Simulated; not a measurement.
# Fe: magnetic order against temperature

Fe in the cubic space group Im3̄m, a = 2.886 Å. Classical Heisenberg spins (512 of them), simulated by Monte Carlo with exchange couplings computed with PBE.

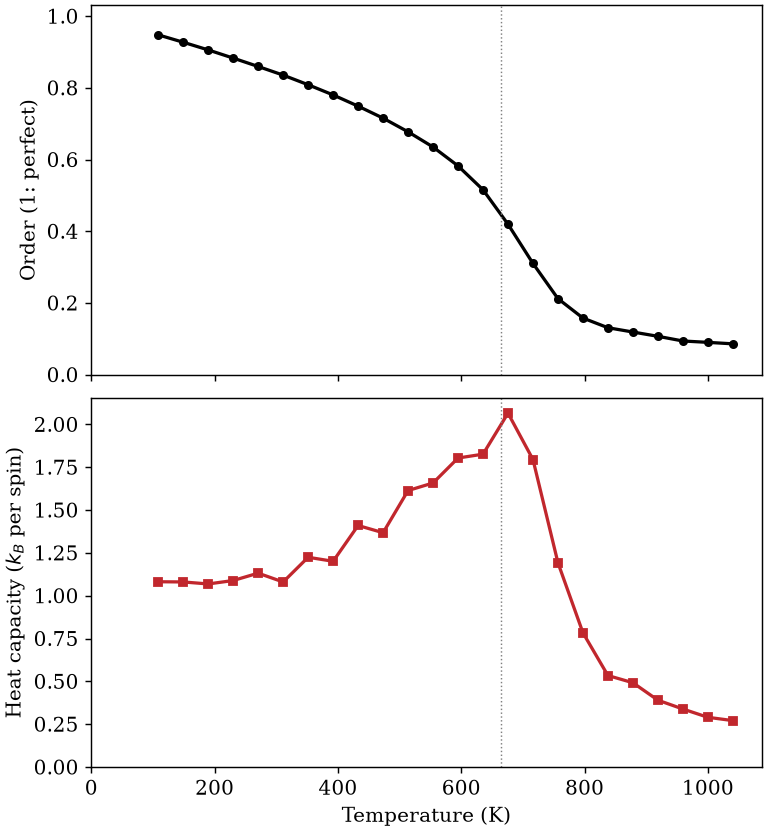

The heat capacity peaks near 664 K, where the ferromagnetic order breaks down; the grid of temperatures makes this uncertain by some 41 K. Mean-field theory with the same couplings puts the transition at 925 K, about 40 % higher, because it leaves out the fluctuations of neighbouring spins. The measured transition lies at 1043 K. Above the peak a little order remains because the simulated piece of crystal is finite, and the scatter of the points is statistical. Towards low temperature the heat capacity tends to one k_B per spin, not to zero: the spins are classical vectors.

Cost of the run (SCF, exchange couplings and bands, from a saved state, PBE, spin-polarised, Fe, 1 atom, k-mesh 22×22×22, cutoff 420 eV): 7.6 min of wall time on 2 threads of Arm Neoverse V2, shared host. The earlier runs whose files it reads are not counted.
